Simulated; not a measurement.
# C₃H₃NO: one molecule under many settings

How do the results and run time of C₃H₃NO respond when the settings are drawn wide?

Program: an electronic-structure code, Gaussian basis. Level of theory: the settings change from run to run. These are calculated values, not measurements.

1 further run of the same task is left out (it didn't finish).

## 1. The relaxed structure

An earlier PBE0-D4 in a triple-zeta def2 set relaxation fixed the geometry.

SMILES `C1=COCN=1`, 8 atoms, charge 0, spin multiplicity 1.

Atoms are counted from 1 here; the program's logs count them from 0.

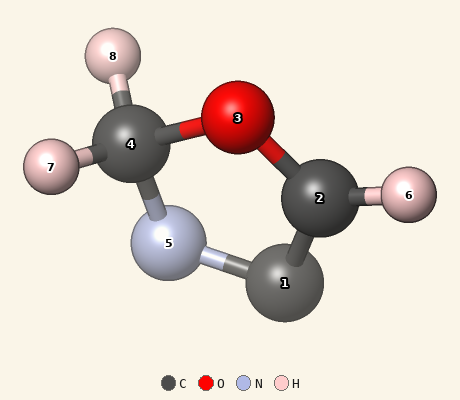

The geometry (carbon dark grey, oxygen red, nitrogen light blue, hydrogen pink); atoms are numbered from 1 in the order of the file.

## 2. r2SCAN0/cc-pVTZ-DK

This run has coordinates scaled by 0.96, a grid of angular degree 11, a point charge of 0.50 e beside it, D3(BJ) with three-body dispersion.

in.yaml reads:

```yaml
crystal:
  periodic: [false, false, false]
  atoms:
    - {symbol: C, position_ang: [-0.094129, 1.339896, -0.612223]}
    - {symbol: C, position_ang: [0.217824, 0.900224, 0.690397]}
    - {symbol: O, position_ang: [0.221854, -0.314580, 0.875476]}
    - {symbol: C, position_ang: [-0.115398, -0.829328, -0.396257]}
    - {symbol: N, position_ang: [-0.281690, 0.226677, -1.205614]}
    - {symbol: H, position_ang: [0.449165, 1.473431, 1.531979]}
    - {symbol: H, position_ang: [0.680077, -1.454985, -0.678040]}
    - {symbol: H, position_ang: [-0.989192, -1.396152, -0.259094]}
basis:
  gaussian: {orbitals: cc-pVTZ-DK, final_grid: {core_spheres: 5, valence_spheres: 4, degree: 11}, point_charges: [{charge: 0.50, position_ang: [3.605, 0.341, -0.601]}]}
hamiltonian: {xc: {name: r2SCAN0}, dispersion: d3bjatm}
```

Command:

```bash
$ dft run in.yaml --threads 2 --pin off --events-out ev --progress --plain --max-ram 4352MiB
```

What it wrote:

```text
Functional definition: r2SCAN0
  name "r2SCAN0"
  cite "Bursch, Neugebauer, Ehlert & Grimme, J. Chem. Phys. 156, 134105 (2022) doi:10.1063/5.0086040"
  cite "Furness, Kaplan, Ning, Perdew & Sun, J. Phys. Chem. Lett. 11, 8208 (2020) doi:10.1021/acs.jpclett.0c02405"
  cite "Furness, Kaplan, Ning, Perdew & Sun, J. Phys. Chem. Lett. 11, 9248 (2020) doi:10.1021/acs.jpclett.0c03077"
  parent r2scan
  parameter a = 0.25
  parameter k0 = 0.174
  parameter k1 = 0.065
  parameter a1 = 4.9479
  exchange = (1 - a)*r2scan_x(k0 = k0, k1 = k1, a1 = a1) + a*exact_x
  correlation = r2scan_c
1047 factors; their error is unknown
mean field evaluation 1: about -6688.6269 eV, gradient 4.5e1 eV
mean field evaluation 2: about -6685.2321 eV, gradient 5.8e1 eV
mean field evaluation 4: about -6692.9911 eV, gradient 3.7e0 eV
mean field evaluation 8: about -6693.0294 eV, gradient 1.5e0 eV
mean field evaluation 16: about -6693.0323 eV, gradient 1.3e-2 eV
mean field evaluation 32: about -6692.9554 eV, gradient 2.1e0 eV
mean field -6693.03232654 eV, -245.9644013001 hartree, gradient 1.8e-5 eV, S^2 0.000000; 2 other end points of the search recorded, 0 dependent functions left out
reference -6693.03233340 eV, -245.9644015521 hartree; 18, 18 occupied and 174, 174 virtual orbitals, 1047 factors
Total energy: -6693.07493883 eV, -245.9659672728 hartree
Relativity: scalar
```

Wall time 4.9 s (2 threads of Arm Neoverse V1, shared host); peak memory 0.41 GiB.

## 3. BHLYP/x2c-TZVPPall

Set apart from the defaults: a grid of angular degree 11, D3(BJ) with three-body dispersion.

in.yaml reads:

```yaml
crystal:
  periodic: [false, false, false]
  atoms:
    - {symbol: C, position_ang: [-0.098051, 1.395725, -0.637732]}
    - {symbol: C, position_ang: [0.226900, 0.937733, 0.719163]}
    - {symbol: O, position_ang: [0.231098, -0.327687, 0.911954]}
    - {symbol: C, position_ang: [-0.120206, -0.863883, -0.412768]}
    - {symbol: N, position_ang: [-0.293427, 0.236122, -1.255848]}
    - {symbol: H, position_ang: [0.467880, 1.534824, 1.595811]}
    - {symbol: H, position_ang: [0.708414, -1.515609, -0.706292]}
    - {symbol: H, position_ang: [-1.030408, -1.454325, -0.269890]}
basis:
  gaussian: {orbitals: x2c-TZVPPall, final_grid: {core_spheres: 5, valence_spheres: 4, degree: 11}}
hamiltonian: {xc: {name: BHLYP}, dispersion: d3bjatm}
output: {forces: true}
```

The command is unchanged.

What it wrote (excerpt; [...] marks lines left out):

```text
Functional definition: BHLYP
  name "BHLYP"
  cite "Becke, J. Chem. Phys. 98, 1372 (1993) doi:10.1063/1.464304"
  cite "Becke, Phys. Rev. A 38, 3098 (1988) doi:10.1103/PhysRevA.38.3098"
  cite "Lee, Yang & Parr, Phys. Rev. B 37, 785 (1988) doi:10.1103/PhysRevB.37.785"
[...]
1186 factors; their error is unknown
[...]
mean field -6694.49103718 eV, -246.0180079274 hartree, gradient 6.3e-5 eV, S^2 0.000000; 0 other end points of the search recorded, 0 dependent functions left out
[...]
reference -6694.49114853 eV, -246.0180120193 hartree; 18, 18 occupied and 179, 179 virtual orbitals, 1186 factors
Total energy: -6694.68941370 eV, -246.0252981299 hartree
Relativity: scalar
Atom 0 at    -0.098051     1.395725    -0.637732 Å, force    -0.106685    -0.679356    -0.337053 eV/Å
Atom 1 at     0.226900     0.937733     0.719163 Å, force     0.102286    -0.533512     0.487320 eV/Å
Atom 2 at     0.231098    -0.327687     0.911954 Å, force    -0.107540     0.728575    -0.532768 eV/Å
Atom 3 at    -0.120206    -0.863883    -0.412768 Å, force     0.029327    -0.428819     0.179168 eV/Å
Atom 4 at    -0.293427     0.236122    -1.255848 Å, force     0.148551     0.625561     0.507248 eV/Å
Atom 5 at     0.467880     1.534824     1.595811 Å, force    -0.084750    -0.163293    -0.315565 eV/Å
Atom 6 at     0.708414    -1.515609    -0.706292 Å, force    -0.272379     0.235956     0.076450 eV/Å
Atom 7 at    -1.030408    -1.454325    -0.269890 Å, force     0.291190     0.214888    -0.064801 eV/Å
Dipole moment:     0.171440    -0.680581     0.777057 e Å
```

Wall time 3.4 s (2 threads of Arm Neoverse V1, shared host); peak memory 0.42 GiB.

Largest force 0.909 eV/Å, dipole 5.03 D.

## 4. B97/def2-TZVP

Options: a point charge of -1.00 e beside it, high accuracy.

Edit in.yaml of step 3 so:

```diff
@@ -12,4 +12,4 @@
 basis:
-  gaussian: {orbitals: x2c-TZVPPall, final_grid: {core_spheres: 5, valence_spheres: 4, degree: 11}}
-hamiltonian: {xc: {name: BHLYP}, dispersion: d3bjatm}
-output: {forces: true}
+  gaussian: {orbitals: def2-TZVP, point_charges: [{charge: -1.00, position_ang: [4.548, -0.641, 0.504]}]}
+hamiltonian: {xc: {name: B97}}
+accuracy: high
```

Launched as before.

What it wrote (excerpt; [...] marks lines left out):

```text
Functional definition: B97
  name "B97"
  cite "Becke, J. Chem. Phys. 107, 8554 (1997) doi:10.1063/1.475007"
[...]
      + integral(e_c_pw_opposite_spin*poly(b97_u_opposite, cos0, cos1, cos2))
3173 factors; integrals over basis functions are off by at most 3.9e-9 eV
[...]
mean field -6693.09585472 eV, -245.9667359176 hartree, gradient 5.4e-8 eV, S^2 0.000000; 0 other end points of the search recorded, 0 dependent functions left out
reference -6693.09585668 eV, -245.9667359896 hartree; 18, 18 occupied and 155, 155 virtual orbitals, 3173 factors
Total energy: -6693.09585668 eV, -245.9667359896 hartree
```

Wall time 28 s (2 threads of Arm Neoverse V1, shared host); peak memory 0.98 GiB.

## 5. r2SCAN0/cc-pVTZ-DK

Set apart from the defaults: charge +1, multiplicity 2, restricted open-shell orbitals.

Edit in.yaml of step 4 so:

```diff
@@ -12,4 +12,5 @@
 basis:
-  gaussian: {orbitals: def2-TZVP, point_charges: [{charge: -1.00, position_ang: [4.548, -0.641, 0.504]}]}
-hamiltonian: {xc: {name: B97}}
-accuracy: high
+  gaussian: {orbitals: cc-pVTZ-DK}
+total_charge: 1
+magnetization: {spin_polarized: false, initial_magnetization: 1}
+hamiltonian: {xc: {name: r2SCAN0}}
```

The command is unchanged.

What it wrote (excerpt; [...] marks lines left out):

```text
Functional definition: r2SCAN0
  name "r2SCAN0"
  cite "Bursch, Neugebauer, Ehlert & Grimme, J. Chem. Phys. 156, 134105 (2022) doi:10.1063/5.0086040"
  cite "Furness, Kaplan, Ning, Perdew & Sun, J. Phys. Chem. Lett. 11, 8208 (2020) doi:10.1021/acs.jpclett.0c02405"
  cite "Furness, Kaplan, Ning, Perdew & Sun, J. Phys. Chem. Lett. 11, 9248 (2020) doi:10.1021/acs.jpclett.0c03077"
  parent r2scan
[...]
1047 factors; their error is unknown
[...]
mean field -6685.61537363 eV, -245.6918333082 hartree, gradient 1.9e-5 eV, S^2 0.750000; 1 other end points of the search recorded, 0 dependent functions left out
reference -6685.61538076 eV, -245.6918335699 hartree; 18, 17 occupied and 174, 175 virtual orbitals, 1047 factors
Total energy: -6685.61538076 eV, -245.6918335699 hartree
Relativity: scalar
```

Wall time 11 s (2 threads of Arm Neoverse V1, shared host); peak memory 0.5 GiB.

## 6. SVWN5/pcseg-2

Options: multiplicity 3, high accuracy.

Edit in.yaml of step 5 so:

```diff
@@ -12,5 +12,5 @@
 basis:
-  gaussian: {orbitals: cc-pVTZ-DK}
-total_charge: 1
-magnetization: {spin_polarized: false, initial_magnetization: 1}
-hamiltonian: {xc: {name: r2SCAN0}}
+  gaussian: {orbitals: pcseg-2}
+magnetization: {spin_polarized: true, initial_magnetization: 2}
+hamiltonian: {xc: {name: SVWN5}}
+accuracy: high
```

The command is unchanged.

What it wrote:

```text
Functional definition: SVWN5
  name "SVWN5"
  cite "Dirac, Proc. Camb. Phil. Soc. 26, 376 (1930) doi:10.1017/S0305004100016108"
  cite "Slater, Phys. Rev. 81, 385 (1951) doi:10.1103/PhysRev.81.385"
  cite "Vosko, Wilk & Nusair, Can. J. Phys. 58, 1200 (1980) doi:10.1139/p80-159"
  exchange = slater_x
  correlation = vwn5_c
3551 factors; integrals over basis functions are off by at most 3.3e-9 eV
mean field evaluation 1: about -6630.6219 eV, gradient 4.5e1 eV
mean field evaluation 2: about -6597.3092 eV, gradient 8.9e1 eV
mean field evaluation 4: about -6639.2446 eV, gradient 7.1e0 eV
mean field evaluation 8: about -6639.4727 eV, gradient 3.4e-1 eV
mean field evaluation 16: about -6639.4745 eV, gradient 7.5e-5 eV
mean field -6639.47452987 eV, -243.9961885754 hartree, gradient 2.9e-8 eV, S^2 2.002982; 0 other end points of the search recorded, 0 dependent functions left out
reference -6639.47453355 eV, -243.9961887104 hartree; 19, 17 occupied and 173, 175 virtual orbitals, 3551 factors
Total energy: -6639.47453355 eV, -243.9961887104 hartree
```

Run time: 13 s. Hardware: 2 threads of Arm Neoverse V1, shared host; peak memory 0.96 GiB.

⟨S²⟩ 2.003.

## 7. wPBEh/aug-pcseg-2

Set apart from the defaults: the search for lower states set to light.

Edit in.yaml of step 6 so:

```diff
@@ -12,5 +12,5 @@
 basis:
-  gaussian: {orbitals: pcseg-2}
-magnetization: {spin_polarized: true, initial_magnetization: 2}
-hamiltonian: {xc: {name: SVWN5}}
-accuracy: high
+  gaussian: {orbitals: aug-pcseg-2}
+hamiltonian: {xc: {name: wPBEh}}
+scf: {lower_state_search: light}
+output: {forces: true}
```

Same command.

What it wrote (excerpt; [...] marks lines left out):

```text
Functional definition: wPBEh
  name "wPBEh"
  cite "Heyd, Scuseria & Ernzerhof, J. Chem. Phys. 118, 8207 (2003) doi:10.1063/1.1564060"
  cite "Krukau, Vydrov, Izmaylov & Scuseria, J. Chem. Phys. 125, 224106 (2006) doi:10.1063/1.2404663"
  cite "Heyd & Scuseria, J. Chem. Phys. 120, 7274 (2004) doi:10.1063/1.1668634"
  cite "Ernzerhof & Perdew, J. Chem. Phys. 109, 3313 (1998) doi:10.1063/1.476928"
  cite "Perdew, Burke & Ernzerhof, Phys. Rev. Lett. 77, 3865 (1996) doi:10.1103/PhysRevLett.77.3865"
  parent pbe
[...]
1166 factors; their error is unknown
156 factors; integrals over basis functions are off by at most 2.8e-6 eV
[...]
mean field -6687.91210882 eV, -245.7762367696 hartree, gradient 1.2e-5 eV, S^2 0.000000; 2 other end points of the search recorded, 0 dependent functions left out
[...]
reference -6687.91216755 eV, -245.7762389277 hartree; 18, 18 occupied and 281, 281 virtual orbitals, 1166 factors
Total energy: -6687.91216755 eV, -245.7762389277 hartree
Atom 0 at    -0.098051     1.395725    -0.637732 Å, force     0.005550    -0.055966     0.023828 eV/Å
Atom 1 at     0.226900     0.937733     0.719163 Å, force     0.018839     0.062481     0.070845 eV/Å
Atom 2 at     0.231098    -0.327687     0.911954 Å, force    -0.001226     0.038440    -0.011624 eV/Å
Atom 3 at    -0.120206    -0.863883    -0.412768 Å, force    -0.012650    -0.099413    -0.036614 eV/Å
Atom 4 at    -0.293427     0.236122    -1.255848 Å, force     0.002005     0.021958     0.008676 eV/Å
Atom 5 at     0.467880     1.534824     1.595811 Å, force    -0.012925    -0.020360    -0.049131 eV/Å
Atom 6 at     0.708414    -1.515609    -0.706292 Å, force    -0.039570     0.028265     0.006926 eV/Å
Atom 7 at    -1.030408    -1.454325    -0.269890 Å, force     0.039978     0.024595    -0.012908 eV/Å
Dipole moment:     0.162503    -0.716406     0.746437 e Å
```

Wall time 13 s (2 threads of Arm Neoverse V1, shared host); peak memory 0.95 GiB.

Largest force 0.107 eV/Å, dipole 5.03 D.

## 8. B97/6-31++G**

This run has coordinates scaled by 0.92, high accuracy.

in.yaml reads:

```yaml
crystal:
  periodic: [false, false, false]
  atoms:
    - {symbol: C, position_ang: [-0.090207, 1.284067, -0.586713]}
    - {symbol: C, position_ang: [0.208748, 0.862714, 0.661630]}
    - {symbol: O, position_ang: [0.212610, -0.301472, 0.838998]}
    - {symbol: C, position_ang: [-0.110590, -0.794773, -0.379746]}
    - {symbol: N, position_ang: [-0.269953, 0.217232, -1.155380]}
    - {symbol: H, position_ang: [0.430450, 1.412038, 1.468146]}
    - {symbol: H, position_ang: [0.651741, -1.394360, -0.649788]}
    - {symbol: H, position_ang: [-0.947975, -1.337979, -0.248299]}
basis:
  gaussian: {orbitals: "6-31++G**"}
hamiltonian: {xc: {name: B97}}
accuracy: high
output: {forces: true}
```

Same command.

What it wrote (excerpt; [...] marks lines left out):

```text
Functional definition: B97
  name "B97"
  cite "Becke, J. Chem. Phys. 107, 8554 (1997) doi:10.1063/1.475007"
[...]
      + integral(e_c_pw_opposite_spin*poly(b97_u_opposite, cos0, cos1, cos2))
2406 factors; integrals over basis functions are off by at most 3.4e-9 eV
[...]
mean field -6687.95603012 eV, -245.7778508477 hartree, gradient 8.9e-8 eV, S^2 0.000000; 2 other end points of the search recorded, 0 dependent functions left out
[...]
reference -6687.95603378 eV, -245.7778509821 hartree; 18, 18 occupied and 95, 95 virtual orbitals, 2406 factors
Total energy: -6687.95603378 eV, -245.7778509821 hartree
Atom 0 at    -0.090207     1.284067    -0.586713 Å, force     0.064924     9.575628    -1.068378 eV/Å
Atom 1 at     0.208748     0.862714     0.661630 Å, force     0.687533     6.731666     1.804240 eV/Å
Atom 2 at     0.212610    -0.301472     0.838998 Å, force     1.129940    -8.030509     5.618572 eV/Å
Atom 3 at    -0.110590    -0.794773    -0.379746 Å, force    -0.050184    -3.245855     0.241514 eV/Å
Atom 4 at    -0.269953     0.217232    -1.155380 Å, force    -2.344524    -2.475242    -8.996172 eV/Å
Atom 5 at     0.430450     1.412038     1.468146 Å, force     0.905362     2.491553     3.257258 eV/Å
Atom 6 at     0.651741    -1.394360    -0.649788 Å, force     2.898106    -2.632359    -1.205218 eV/Å
Atom 7 at    -0.947975    -1.337979    -0.248299 Å, force    -3.291157    -2.414882     0.348185 eV/Å
Dipole moment:     0.164893    -0.831799     0.771702 e Å
```

Run time: 24 s. Hardware: 2 threads of Arm Neoverse V1, shared host; peak memory 0.61 GiB.

Largest force 9.866 eV/Å, dipole 5.51 D.

## 9. wB97X-V/aug-cc-pVDZ

Set apart from the defaults: multiplicity 3, density fitting with cc-pVTZ-jkfit, a point charge of 0.50 e beside it.

in.yaml reads:

```yaml
crystal:
  periodic: [false, false, false]
  atoms:
    - {symbol: C, position_ang: [-0.098051, 1.395725, -0.637732]}
    - {symbol: C, position_ang: [0.226900, 0.937733, 0.719163]}
    - {symbol: O, position_ang: [0.231098, -0.327687, 0.911954]}
    - {symbol: C, position_ang: [-0.120206, -0.863883, -0.412768]}
    - {symbol: N, position_ang: [-0.293427, 0.236122, -1.255848]}
    - {symbol: H, position_ang: [0.467880, 1.534824, 1.595811]}
    - {symbol: H, position_ang: [0.708414, -1.515609, -0.706292]}
    - {symbol: H, position_ang: [-1.030408, -1.454325, -0.269890]}
basis:
  gaussian: {orbitals: aug-cc-pVDZ, fitting: {mean_field: cc-pVTZ-jkfit}, point_charges: [{charge: 0.50, position_ang: [4.631, 0.627, 0.224]}]}
magnetization: {spin_polarized: true, initial_magnetization: 2}
hamiltonian: {xc: {name: wB97X-V}}
```

Same command.

What it wrote (excerpt; [...] marks lines left out):

```text
Functional definition: wB97X-V
  name "wB97X-V"
  cite "Mardirossian & Head-Gordon, Phys. Chem. Chem. Phys. 16, 9904 (2014) doi:10.1039/C3CP54374A"
  cite "Becke, J. Chem. Phys. 107, 8554 (1997) doi:10.1063/1.475007"
  cite "Vydrov & Van Voorhis, J. Chem. Phys. 133, 244103 (2010) doi:10.1063/1.3521275"
[...]
      + integral(e_c_pw_opposite_spin*poly(b97_u_opposite, cos0, cos1)) + vv10(b, c)
485 factors; integrals over basis functions are off by at most 1.9e-1 eV
485 factors; integrals over basis functions are off by at most 8.7e-4 eV
[...]
mean field -6690.80674714 eV, -245.8826127656 hartree, gradient 7.8e-5 eV, S^2 2.016300; 0 other end points of the search recorded, 0 dependent functions left out
reference -6690.80674596 eV, -245.8826127222 hartree; 19, 17 occupied and 123, 125 virtual orbitals, 485 factors
Total energy: -6690.80674596 eV, -245.8826127222 hartree
```

Run time: 13 s. Hardware: 2 threads of Arm Neoverse V1, shared host; peak memory 0.43 GiB.

⟨S²⟩ 2.016.

## 10. CAM-B3LYP/cc-pVTZ

Options: atoms shaken by 0.15 Å, high accuracy.

in.yaml reads:

```yaml
crystal:
  periodic: [false, false, false]
  atoms:
    - {symbol: C, position_ang: [-0.156798, 1.667196, -0.647010]}
    - {symbol: C, position_ang: [-0.007585, 0.901282, 0.498732]}
    - {symbol: O, position_ang: [0.247996, -0.262838, 1.020069]}
    - {symbol: C, position_ang: [-0.117584, -0.639096, -0.315356]}
    - {symbol: N, position_ang: [-0.099501, 0.132682, -1.323614]}
    - {symbol: H, position_ang: [0.497869, 1.705345, 1.645318]}
    - {symbol: H, position_ang: [0.548826, -1.425984, -0.782008]}
    - {symbol: H, position_ang: [-0.973260, -1.409747, -0.314645]}
basis:
  gaussian: {orbitals: cc-pVTZ}
hamiltonian: {xc: {name: CAM-B3LYP}}
accuracy: high
output: {forces: true}
```

Same command.

What it wrote (excerpt; [...] marks lines left out):

```text
Functional definition: CAM-B3LYP
  name "CAM-B3LYP"
  cite "Yanai, Tew & Handy, Chem. Phys. Lett. 393, 51 (2004) doi:10.1016/j.cplett.2004.06.011"
  cite "Iikura, Tsuneda, Yanai & Hirao, J. Chem. Phys. 115, 3540 (2001) doi:10.1063/1.1383587"
  cite "Becke, Phys. Rev. A 38, 3098 (1988) doi:10.1103/PhysRevA.38.3098"
  cite "Lee, Yang & Parr, Phys. Rev. B 37, 785 (1988) doi:10.1103/PhysRevB.37.785"
  cite "Vosko, Wilk & Nusair, Can. J. Phys. 58, 1200 (1980) doi:10.1139/p80-159"
[...]
  # Exact exchange under (alpha + beta erf(omega r))/r, Becke's under what is left of 1/r.
[...]
3531 factors; integrals over basis functions are off by at most 3.1e-9 eV
432 factors; integrals over basis functions are off by at most 2.3e-9 eV
[...]
mean field -6685.26134866 eV, -245.6788231305 hartree, gradient 7.2e-8 eV, S^2 0.000000; 0 other end points of the search recorded, 0 dependent functions left out
[...]
reference -6685.26136690 eV, -245.6788238006 hartree; 18, 18 occupied and 174, 174 virtual orbitals, 3531 factors
Total energy: -6685.26136690 eV, -245.6788238006 hartree
Atom 0 at    -0.156798     1.667196    -0.647010 Å, force     0.408577    -5.509884    -1.798545 eV/Å
Atom 1 at    -0.007585     0.901282     0.498732 Å, force     4.380892    10.808280    10.168165 eV/Å
Atom 2 at     0.247996    -0.262838     1.020069 Å, force    -2.066521    -0.180239    -4.209078 eV/Å
Atom 3 at    -0.117584    -0.639096    -0.315356 Å, force     0.259018   -11.946466    -0.859846 eV/Å
Atom 4 at    -0.099501     0.132682    -1.323614 Å, force    -2.190378     7.237262    -2.001626 eV/Å
Atom 5 at     0.497869     1.705345     1.645318 Å, force    -2.073683    -1.596205    -3.008112 eV/Å
Atom 6 at     0.548826    -1.425984    -0.782008 Å, force     0.791416    -0.073374     1.408985 eV/Å
Atom 7 at    -0.973260    -1.409747    -0.314645 Å, force     0.490678     1.260624     0.300057 eV/Å
Dipole moment:    -0.042431    -0.841143     0.231414 e Å
```

Run time: 23 s. Hardware: 2 threads of Arm Neoverse V1, shared host; peak memory 1.2 GiB.

Largest force 15.473 eV/Å, dipole 4.20 D.

## 11. The runs in one table

```csv
level,charge,multiplicity,geometry,functions,energy (eV),time
r2SCAN0/cc-pVTZ-DK,0,1,"scaled, point charge",192,-6693.075,4.9 s
BHLYP/x2c-TZVPPall,0,1,relaxed,197,-6694.689,3.4 s
B97/def2-TZVP,0,1,"relaxed, point charge",173,-6693.096,28 s
r2SCAN0/cc-pVTZ-DK,1,2,relaxed,192,-6685.615,11 s
SVWN5/pcseg-2,0,3,relaxed,192,-6639.475,13 s
wPBEh/aug-pcseg-2,0,1,relaxed,299,-6687.912,13 s
B97/6-31++G**,0,1,scaled,113,-6687.956,24 s
wB97X-V/aug-cc-pVDZ,0,3,"relaxed, point charge",142,-6690.807,13 s
CAM-B3LYP/cc-pVTZ,0,1,shaken,192,-6685.261,23 s
```

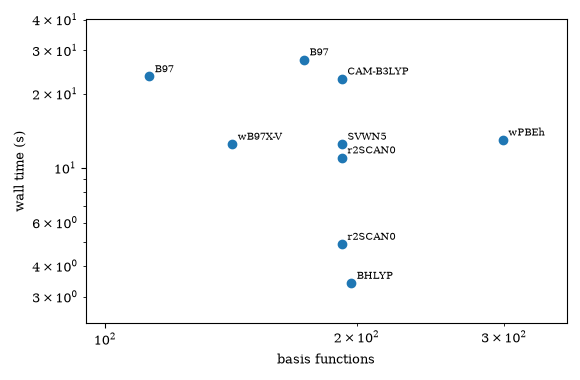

Wall time against the number of basis functions (shared host).

## 12. Summary of results

```
                                         quantity                      value
                                             runs                          9
                                         quickest  BHLYP/x2c-TZVPPall, 3.4 s
                                          slowest        B97/def2-TZVP, 28 s
spread of total energies, same state and geometry                     6.8 eV
                  dipole, same state and geometry             5.03 to 5.03 D
```

In words: Run time spans a factor of 8, from BHLYP/x2c-TZVPPall to B97/def2-TZVP. The jobs differ in tasks and options as well as level. Total energies at one charge and spin differ by 7 eV between levels, so only differences within one level mean anything. At the PBE0-D4/def2-TZVP geometry and in the same state, runs without warnings or point charges leave forces up to 0.91 eV/Å (BHLYP/x2c-TZVPPall), against 15.5 eV/Å where the atoms were moved.
